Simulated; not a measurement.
**Single-point calculation of Lu2AlSi2 (charge −1)**

System: Lu2AlSi2 (20 atoms in the cell, total charge −1).
Method: DFT, PBEsol, plane waves, PAW, no spin polarisation.

The structure derives from an entry of the Crystallography Open Database. Figures and captions count atoms from 1; the log counts them from 0 in places.

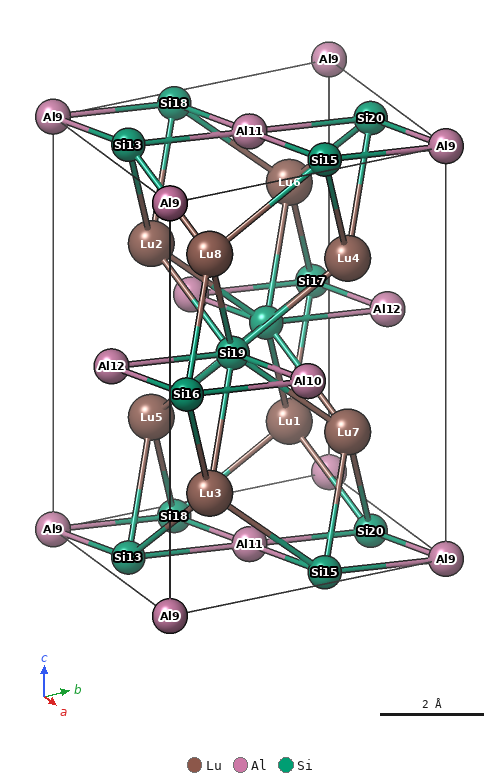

Figure 1. The input geometry (ball-and-stick view of the cell of the calculation, seen slightly off an axis; atoms are numbered from 1 in the order of the input). An atom can appear more than once, as a periodic image.

**Input file**
```yaml
crystal:
  lattice:
    - [-3.979040444, -5.5919184471, 0.0]
    - [-3.979040444, 5.5919184471, 0.0]
    - [0.0, 0.0, -8.3221148016]
  atoms:
    - { symbol: Lu, position: [0.25, 0.75, 0.2103806228] }
    - { symbol: Lu, position: [0.25, 0.25, 0.7103806228] }
    - { symbol: Lu, position: [0.75, 0.25, 0.2103806228] }
    - { symbol: Lu, position: [0.75, 0.75, 0.7103806228] }
    - { symbol: Lu, position: [0.25, 0.25, 0.2896193772] }
    - { symbol: Lu, position: [0.25, 0.75, 0.7896193772] }
    - { symbol: Lu, position: [0.75, 0.75, 0.2896193772] }
    - { symbol: Lu, position: [0.75, 0.25, 0.7896193772] }
    - { symbol: Al, position: [0.0, 0.0, 0.0] }
    - { symbol: Al, position: [0.0, 0.5, 0.5] }
    - { symbol: Al, position: [0.5, 0.5, 0.0] }
    - { symbol: Al, position: [0.5, 0.0, 0.5] }
    - { symbol: Si, position: [0.3942074627, 0.1057925373, 0.0] }
    - { symbol: Si, position: [0.3942074627, 0.6057925373, 0.5] }
    - { symbol: Si, position: [0.8942074627, 0.6057925373, 0.0] }
    - { symbol: Si, position: [0.8942074627, 0.1057925373, 0.5] }
    - { symbol: Si, position: [0.1057925373, 0.8942074627, 0.5] }
    - { symbol: Si, position: [0.1057925373, 0.3942074627, 0.0] }
    - { symbol: Si, position: [0.6057925373, 0.3942074627, 0.5] }
    - { symbol: Si, position: [0.6057925373, 0.8942074627, 0.0] }
basis:
  ecutwfc: 420
  xc_grid: 2
kpoints:
  mp_grid: { grid: [3, 3, 3], shift: [0.0, 0.0, 0.0] }
hamiltonian:
  xc: pbesol
scf:
  occupations: { method: fermi_dirac, width: 0.3 }
  initial_density: { chi_scale: 0.3 }
output:
  forces: true
  eigenvalues: true
  stress: true
total_charge: -1
```

Machine: 8 threads of Arm Neoverse V2, 24 GiB of memory available, shared host.

Launch command:
```bash
dft run input.yaml --threads 8 --pin off --max-ram 14336MiB --backend cpu --events-out ev --progress --plain --runs-dir out
```

**What the program printed**
```
band count auto-derived: 159 (N_el = 245.0; filled up to band 123; 147 by the electrons, moments and atoms)
Engine: dft, aarch64-unknown-linux-gnu
Pseudopotentials: kind: paw
Pseudopotential: Lu, paw, valence charge 25, recommended cutoff 420 eV (normal), Lu.paw
Pseudopotential: Al, paw, valence charge 3, recommended cutoff 420 eV (normal), Al.paw
Pseudopotential: Si, paw, valence charge 4, recommended cutoff 420 eV (normal), Si.paw
Functional definition: PBEsol
  exchange = pbesol_x
  correlation = pbesol_c
Crystal: 20 atoms, lattice volume = 370.342 Å³
Basis set: ecut = 420 eV, 7213 PW (Γ), exchange–correlation on 96×96×120 points (8 copies of the dense FFT grid, shifted against one another)
Bands: 159, of which v1, the nominal top of the filled ones, is band 123 counted from 1 (122 counted from 0)
Symmetry: 32 space group operations
Space group: Immm (ITA 71), of the structure as read, at distance tolerance 7.2e-5 Å
k-points: 8 of 27
Non-local potential: Lu, projectors of the file, l = 0: 3, l = 1: 2, l = 2: 2, l = 3: 3
Non-local potential: Al, projectors of the file, l = 0: 2, l = 1: 2, l = 2: 1
Non-local potential: Si, projectors of the file, l = 0: 2, l = 1: 2, l = 2: 2
PAW form: soft (Blöchl's): semilocal exchange-correlation on the pseudo side does not see the compensation charge
PAW frozen core: Lu, regenerated for the run's functional, and the local potential with it (the file was generated under x = pbe(κ = 0.804, μ = 0.2195149727645171), c = pbe(β = 0.06672455060314922))
PAW frozen core: Al, regenerated for the run's functional, and the local potential with it (the file was generated under x = pbe(κ = 0.804, μ = 0.2195149727645171), c = pbe(β = 0.06672455060314922))
PAW frozen core: Si, regenerated for the run's functional, and the local potential with it (the file was generated under x = pbe(κ = 0.804, μ = 0.2195149727645171), c = pbe(β = 0.06672455060314922))
PAW one-centre angular grid: Lu, 590 points (default); XC on 64 Gauss nodes
PAW one-centre angular grid: Al, 110 points (default); XC on 64 Gauss nodes
PAW one-centre angular grid: Si, 110 points (default); XC on 64 Gauss nodes
Initial density: superposition of atomic densities (chi_scale 0.3, normalization cell, long waves kept (reshape's long-wave potential 0.00 eV rms))
Initial wavefunctions: pseudopotential atomic-orbital guess
Functional: x = pbesol(κ = 0.804, μ = 0.12345679012345678), c = pbesol(β = 0.046)
SCF iter   1: F=—  HF=-123966.937114 eV  |F-HF|=—  |Δ(HF+E_count)|=         —  Δρ=4.05e-2  dr2=5.51e0  ethr=3.10e-3  ⟨swp⟩=8.6  Hψ=6094  notcnv=0
preconditioner: auto → Kerker (q_TF=auto, 2.547 Å⁻¹)  [metal: Δε(μ)=0.043 eV  Ē_g=12.150 eV  σ=0.300 eV  W_gap=0.04  n_scr=108 (ndim 8)  ℏωp=29.2 eV  f_vac=0.000  D(μ)=6.85/eV (n_scr^D=36)]
SCF iter   2: F=—  HF=-123965.738285 eV  |F-HF|=—  |Δ(HF+E_count)|=    1.20e0  Δρ=2.15e-2  dr2=2.23e0  ethr=2.25e-3  ⟨swp⟩=2.5  Hψ=2548  notcnv=0
SCF iter   3: F=—  HF=-123965.735984 eV  |F-HF|=—  |Δ(HF+E_count)|=   2.30e-3  Δρ=1.40e-2  dr2=5.32e-1  ethr=9.10e-4  ⟨swp⟩=4.9  Hψ=3417  notcnv=0
SCF iter   4: F=—  HF=-123964.941334 eV  |F-HF|=—  |Δ(HF+E_count)|=   7.95e-1  Δρ=4.72e-3  dr2=4.66e-2  ethr=2.17e-4  ⟨swp⟩=3.0  Hψ=3136  notcnv=0
SCF iter   5: F=—  HF=-123964.920897 eV  |F-HF|=—  |Δ(HF+E_count)|=   2.04e-2  Δρ=1.62e-3  dr2=4.61e-3  ethr=1.90e-5  ⟨swp⟩=2.1  Hψ=2443  notcnv=0
SCF iter   6: F=—  HF=-123964.920131 eV  |F-HF|=—  |Δ(HF+E_count)|=   7.66e-4  Δρ=5.73e-4  dr2=8.91e-4  ethr=1.88e-6  ⟨swp⟩=2.0  Hψ=1912  notcnv=0
SCF iter   7: F=—  HF=-123964.920120 eV  |F-HF|=—  |Δ(HF+E_count)|=   1.04e-5  Δρ=1.04e-4  dr2=2.62e-5  ethr=3.64e-7  ⟨swp⟩=2.8  Hψ=2356  notcnv=0
SCF iter   8: F=—  HF=-123964.919916 eV  |F-HF|=—  |Δ(HF+E_count)|=   2.04e-4  Δρ=2.68e-5  dr2=2.60e-6  ethr=1.07e-8  ⟨swp⟩=3.0  Hψ=2796  notcnv=0
SCF iter   9: F=—  HF=-123964.919976 eV  |F-HF|=—  |Δ(HF+E_count)|=   5.95e-5  Δρ=1.17e-5  dr2=4.49e-7  ethr=1.06e-9  ⟨swp⟩=2.9  Hψ=2365  notcnv=0
SCF iter  10: F=-123964.919975 eV  HF=-123964.919975 eV  |F-HF|=4.35e-8  |Δ(HF+E_count)|=   1.02e-7  Δρ=4.70e-6  dr2=5.01e-8  ethr=4.08e-11  ⟨swp⟩=10.5  Hψ=8249  notcnv=0
SCF 1 converged in 10 iterations: F = -123964.919975 eV  dr2 = 5.01e-8
  greatest PAW one-centre occupation: 0.998 electrons in one spin orbital (limit 2), on the Lu atom at site 3 (counted from 0), in its partial waves of l = 0
```

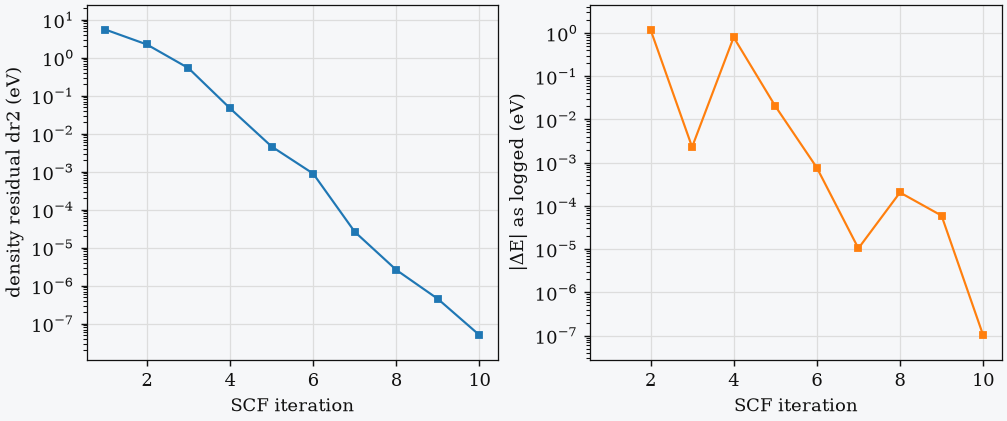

Figure 2. Convergence of the self-consistent field: density residual dr2 and size of the energy change against the SCF iteration. The residual falls at every step.

```
SCF converged after 10 iterations
Free energy (F): -123964.919975 eV
Harris-Foulkes:  -123964.919975 eV  (|F-HF|=4.35e-8)
Internal energy: -123962.759323 eV  (E = F + TS)
E sigma→0 (E₀):  -123963.839649 eV
Entropy (-TS):   -2.160653 eV (-108.033 meV/atom)
Fermi energy:    13.228291 eV
--- Per-component energies (eV) ---
  E_band       = 285.947437
  E_kinetic    = 3828.606411
  E_local      = -59264.408862  (includes V_loc(G=0)·N_el)
  E_nonlocal   = 4894.806939
  E_hartree    = 25333.000605
  E_xc         = -2361.187936
  E_vxc        = -2596.279315  (∫ρ·V_xc dr)
  E_paw        = -63853.275580  (= ΣΔE_a)
  E_vpaw       = 2757.234766  (= ΣTr[D̂ρ^β])
  E_aug_tail   = 0.000245  (compensation charges beyond the density's cutoff)
  E_ewald      = -32550.167528
  E_core_change = 9.866383  (= ΣΔE_core)
  E_smearing   = -2.160653  (= −TS)
  E_closure    = 0.000000  (closes the sum)
  E_deformation_potential = -20.882676  (in the stress; not in F)
  Σ components = -123964.919975   (vs F -123964.919975, Δ=0.00e0)
--- Forces (eV/Å), atoms counted from 1 ---
  atom   1  Lu     0.00000000    -0.00000000    -0.00596390
  atom   2  Lu     0.00000000    -0.00000000    -0.00596390
  atom   3  Lu    -0.00000000    -0.00000000    -0.00596390
  atom   4  Lu     0.00000000    -0.00000000    -0.00596390
  atom   5  Lu    -0.00000000     0.00000000     0.00596390
  atom   6  Lu     0.00000000     0.00000000     0.00596390
  atom   7  Lu     0.00000000     0.00000000     0.00596390
  atom   8  Lu     0.00000000     0.00000000     0.00596390
  atom   9  Al     0.00000000    -0.00000000    -0.00000000
  atom  10  Al    -0.00000000     0.00000000     0.00000000
  atom  11  Al    -0.00000000     0.00000000    -0.00000000
  atom  12  Al    -0.00000000    -0.00000000     0.00000000
  atom  13  Si     0.00000000     0.09443430     0.00000000
  atom  14  Si     0.00000000     0.09443430     0.00000000
  atom  15  Si    -0.00000000     0.09443430     0.00000000
  atom  16  Si    -0.00000000     0.09443430     0.00000000
  atom  17  Si     0.00000000    -0.09443430    -0.00000000
  atom  18  Si    -0.00000000    -0.09443430    -0.00000000
  atom  19  Si     0.00000000    -0.09443430    -0.00000000
  atom  20  Si     0.00000000    -0.09443430    -0.00000000
  max |Σ_I F_I| component: 3.49e-17 eV/Å
--- Stress (GPa, compression-positive) ---
       -3.137230      -0.000000      -0.000000
        0.000000      -1.315038      -0.000000
       -0.000000      -0.000000      -3.200275
  P = ⅓ Tr σ = -2.5508 GPa (-25.508 kbar)
--- Band table (eV; the first three rows and the last of 8) ---
  k-point 0: bands = ["-42.4779", "-42.4733", "-42.4677", "-42.4677", "-42.4632", "-42.4632", "-42.4603", "-42.4559", "-13.3632", "-13.3632", "-13.3597", "-13.3460", "-13.3387", "-13.3383", "-13.3383", "-13.3016", "-13.3016", "-13.2858", "-13.2440", "-13.2261", "-13.1896", "-13.1612", "-13.1612", "-13.1481", "-13.1163", "-13.0998", "-13.0950", "-13.0950", "-13.0778", "-13.0778", "-13.0496", "-13.0347", "2.0163", "3.1829", "4.3006", "4.3006", "5.0478", "5.0478", "6.2860", "6.5954", "6.7091", "6.9390", "6.9390", "7.1688", "7.6134", "8.3242", "8.3242", "8.6123", "8.6316", "8.6357", "8.6493", "8.6503", "8.6503", "8.6515", "8.6543", "8.6572", "8.6572", "8.6576", "8.6593", "8.6607", "8.6614", "8.6614", "8.6617", "8.6629", "8.6629", "8.6645", "8.6645", "8.6645", "8.6678", "8.6739", "8.6793", "8.6793", "8.6800", "8.6807", "8.6809", "8.6809", "8.6828", "8.6851", "8.6858", "8.6858", "8.6861", "8.6869", "8.6881", "8.6881", "8.6916", "8.6916", "8.6965", "8.6969", "8.6973", "8.7006", "8.7013", "8.7016", "8.7016", "8.7046", "8.7046", "8.7133", "8.7133", "8.7152", "8.7207", "8.7584", "8.8203", "8.8203", "8.8266", "10.0756", "10.3926", "10.3926", "10.4472", "10.7924", "10.7924", "11.1266", "11.3658", "11.4440", "11.6337", "12.0140", "12.0227", "12.0227", "12.0603", "12.0603", "12.1816", "12.3051", "12.3611", "12.3611", "13.8956", "14.1743", "14.2681", "14.3617", "14.6485", "14.8069", "14.8069", "14.8649", "14.8650", "15.0314", "15.2243", "15.7464", "15.7464", "16.2452", "16.2624", "16.2898", "16.3132", "16.6627", "16.7938", "16.7992", "16.7992", "17.1386", "17.1386", "17.3412", "17.3412", "17.4099", "17.6346", "17.7129", "17.9044", "17.9044", "17.9223", "17.9689", "17.9689", "18.1630", "18.3368", "18.3368", "18.4910"]
  k-point 1: bands = ["-42.4769", "-42.4747", "-42.4677", "-42.4677", "-42.4633", "-42.4633", "-42.4590", "-42.4568", "-13.3583", "-13.3583", "-13.3546", "-13.3441", "-13.3437", "-13.3437", "-13.3287", "-13.2976", "-13.2960", "-13.2960", "-13.2399", "-13.2310", "-13.1828", "-13.1670", "-13.1670", "-13.1610", "-13.1118", "-13.1036", "-13.0905", "-13.0905", "-13.0818", "-13.0818", "-13.0457", "-13.0383", "2.2512", "2.8166", "4.3046", "4.3046", "5.1163", "5.1163", "6.3859", "6.5971", "6.8080", "6.9333", "6.9333", "7.3096", "7.8391", "8.0326", "8.0326", "8.6214", "8.6257", "8.6374", "8.6392", "8.6448", "8.6506", "8.6506", "8.6528", "8.6528", "8.6554", "8.6565", "8.6569", "8.6581", "8.6584", "8.6584", "8.6604", "8.6604", "8.6611", "8.6624", "8.6624", "8.6630", "8.6652", "8.6673", "8.6673", "8.6717", "8.6777", "8.6790", "8.6790", "8.6806", "8.6815", "8.6842", "8.6879", "8.6879", "8.6902", "8.6909", "8.6913", "8.6913", "8.6914", "8.6930", "8.6958", "8.6968", "8.6968", "8.6979", "8.6979", "8.7043", "8.7043", "8.7067", "8.7139", "8.7139", "8.7184", "8.7191", "8.7201", "8.7213", "8.7213", "8.7480", "8.7524", "9.3919", "10.2936", "10.7767", "10.7767", "10.8038", "11.1686", "11.1686", "11.5294", "11.7059", "11.8369", "11.8369", "12.0271", "12.1157", "12.2549", "12.2549", "12.3072", "12.3072", "12.5259", "12.8862", "13.1750", "13.6847", "13.7180", "14.0190", "14.0190", "14.1862", "14.8218", "14.8218", "14.8610", "15.0636", "15.1472", "15.3104", "15.3104", "15.6075", "15.9159", "16.2193", "16.5460", "17.0668", "17.0669", "17.0683", "17.0845", "17.0845", "17.2061", "17.4165", "17.7591", "17.7591", "17.8528", "17.9969", "18.2147", "18.2147", "18.2304", "18.4062", "18.4642", "18.4642", "18.7877", "18.7949", "18.8183"]
  k-point 2: bands = ["-42.4753", "-42.4708", "-42.4702", "-42.4658", "-42.4658", "-42.4622", "-42.4614", "-42.4577", "-13.3475", "-13.3458", "-13.3253", "-13.3226", "-13.3170", "-13.3167", "-13.3130", "-13.2929", "-13.2779", "-13.2778", "-13.2306", "-13.2260", "-13.1800", "-13.1721", "-13.1701", "-13.1648", "-13.1547", "-13.1458", "-13.1311", "-13.1200", "-13.0894", "-13.0727", "-13.0726", "-13.0565", "2.4104", "3.4067", "3.4456", "3.9631", "5.0714", "5.2407", "5.5689", "5.7848", "7.4973", "7.6824", "7.7357", "8.0634", "8.0837", "8.5634", "8.5745", "8.5865", "8.6282", "8.6287", "8.6416", "8.6432", "8.6458", "8.6470", "8.6510", "8.6512", "8.6540", "8.6556", "8.6564", "8.6576", "8.6588", "8.6628", "8.6631", "8.6634", "8.6664", "8.6685", "8.6686", "8.6694", "8.6698", "8.6708", "8.6719", "8.6727", "8.6750", "8.6753", "8.6779", "8.6796", "8.6807", "8.6809", "8.6814", "8.6879", "8.6883", "8.6888", "8.6908", "8.6920", "8.6922", "8.6936", "8.6961", "8.6974", "8.6995", "8.7016", "8.7018", "8.7021", "8.7029", "8.7072", "8.7078", "8.7102", "8.7162", "8.7313", "8.7525", "8.8326", "8.8716", "9.0845", "9.2147", "9.5056", "9.5435", "9.6541", "10.4700", "10.4770", "10.5832", "10.8947", "10.9636", "11.2132", "11.3152", "11.3866", "11.6861", "11.8148", "12.0383", "12.2306", "12.2483", "12.6760", "12.6909", "12.9995", "13.1969", "13.7986", "14.1932", "14.4936", "14.5066", "14.5580", "14.7894", "14.9337", "15.3644", "15.3765", "15.6108", "15.6279", "15.6534", "15.8645", "15.9126", "16.1268", "16.1284", "16.3578", "16.4072", "16.6654", "16.9344", "17.2178", "17.2623", "17.4449", "17.5076", "17.5785", "17.6542", "17.6699", "17.8594", "18.1592", "18.2137", "18.2612", "18.3401", "18.4842", "18.5037", "18.5867", "18.8058"]
  k-point 7: bands = ["-42.4727", "-42.4706", "-42.4677", "-42.4677", "-42.4633", "-42.4633", "-42.4631", "-42.4610", "-13.3374", "-13.3179", "-13.3179", "-13.3141", "-13.2962", "-13.2962", "-13.2755", "-13.2705", "-13.2705", "-13.2663", "-13.2087", "-13.2001", "-13.1817", "-13.1752", "-13.1706", "-13.1706", "-13.1506", "-13.1506", "-13.1435", "-13.1352", "-13.1350", "-13.1350", "-13.1132", "-13.0988", "2.7902", "3.2669", "3.7409", "3.7409", "4.3800", "4.6569", "6.3229", "6.3229", "6.6482", "6.6482", "8.3419", "8.5451", "8.5451", "8.5703", "8.5838", "8.6215", "8.6215", "8.6282", "8.6295", "8.6422", "8.6438", "8.6454", "8.6458", "8.6458", "8.6470", "8.6488", "8.6501", "8.6501", "8.6532", "8.6541", "8.6579", "8.6591", "8.6591", "8.6614", "8.6632", "8.6680", "8.6691", "8.6695", "8.6695", "8.6721", "8.6721", "8.6731", "8.6798", "8.6798", "8.6824", "8.6863", "8.6890", "8.6930", "8.6930", "8.6959", "8.6959", "8.6962", "8.6971", "8.6973", "8.6980", "8.6980", "8.6987", "8.6991", "8.6991", "8.6991", "8.7030", "8.7030", "8.7104", "8.7137", "8.7322", "8.7322", "8.7366", "9.2907", "9.2907", "9.3811", "9.5104", "9.5104", "9.7291", "10.0385", "10.4536", "10.4608", "10.4608", "10.6976", "11.0547", "11.1295", "11.3332", "11.3332", "11.6340", "11.6340", "11.9051", "11.9907", "12.2516", "12.2640", "12.2640", "12.6594", "12.9872", "13.6206", "13.7687", "13.9113", "14.4436", "14.4436", "14.6160", "14.6385", "15.0067", "15.5711", "15.7604", "15.7604", "15.9383", "16.1204", "16.2631", "16.3483", "16.3483", "16.6497", "16.7232", "16.8081", "16.9716", "16.9716", "17.4267", "17.4267", "17.5699", "17.5702", "17.5702", "17.5928", "17.8554", "17.9545", "18.1467", "18.1467", "18.2518", "18.4860", "18.4860", "18.6195", "18.8845"]
```

**Results in brief**

- outcome: converged
- space group (tolerance 0.01 Å): Immm (71)
- electrons treated: 245
- free energy: −123964.9200 eV
- Fermi energy: 13.228 eV
- gap on the k-point mesh: none (metallic)
- pressure: −2.55 GPa
- largest force (length of the vector): 0.094 eV/Å
- wall time: 6.1 s (CPU time 44 s)
- peak memory: 2.1 GiB

**Remarks**

Settings chosen away from the usual ones: scf.initial_density.chi_scale set to 0.3; scf.occupations.method set to fermi_dirac (from gaussian); scf.occupations.width set to 0.3 (from 0.05); total_charge set to -1. These settings are looser than, or depart from, a standard set-up, so the numbers are not reference values for this system. The cell is charged and computed with a neutralising background, so its energy and pressure depend on the cell and aren't those of a real crystal.
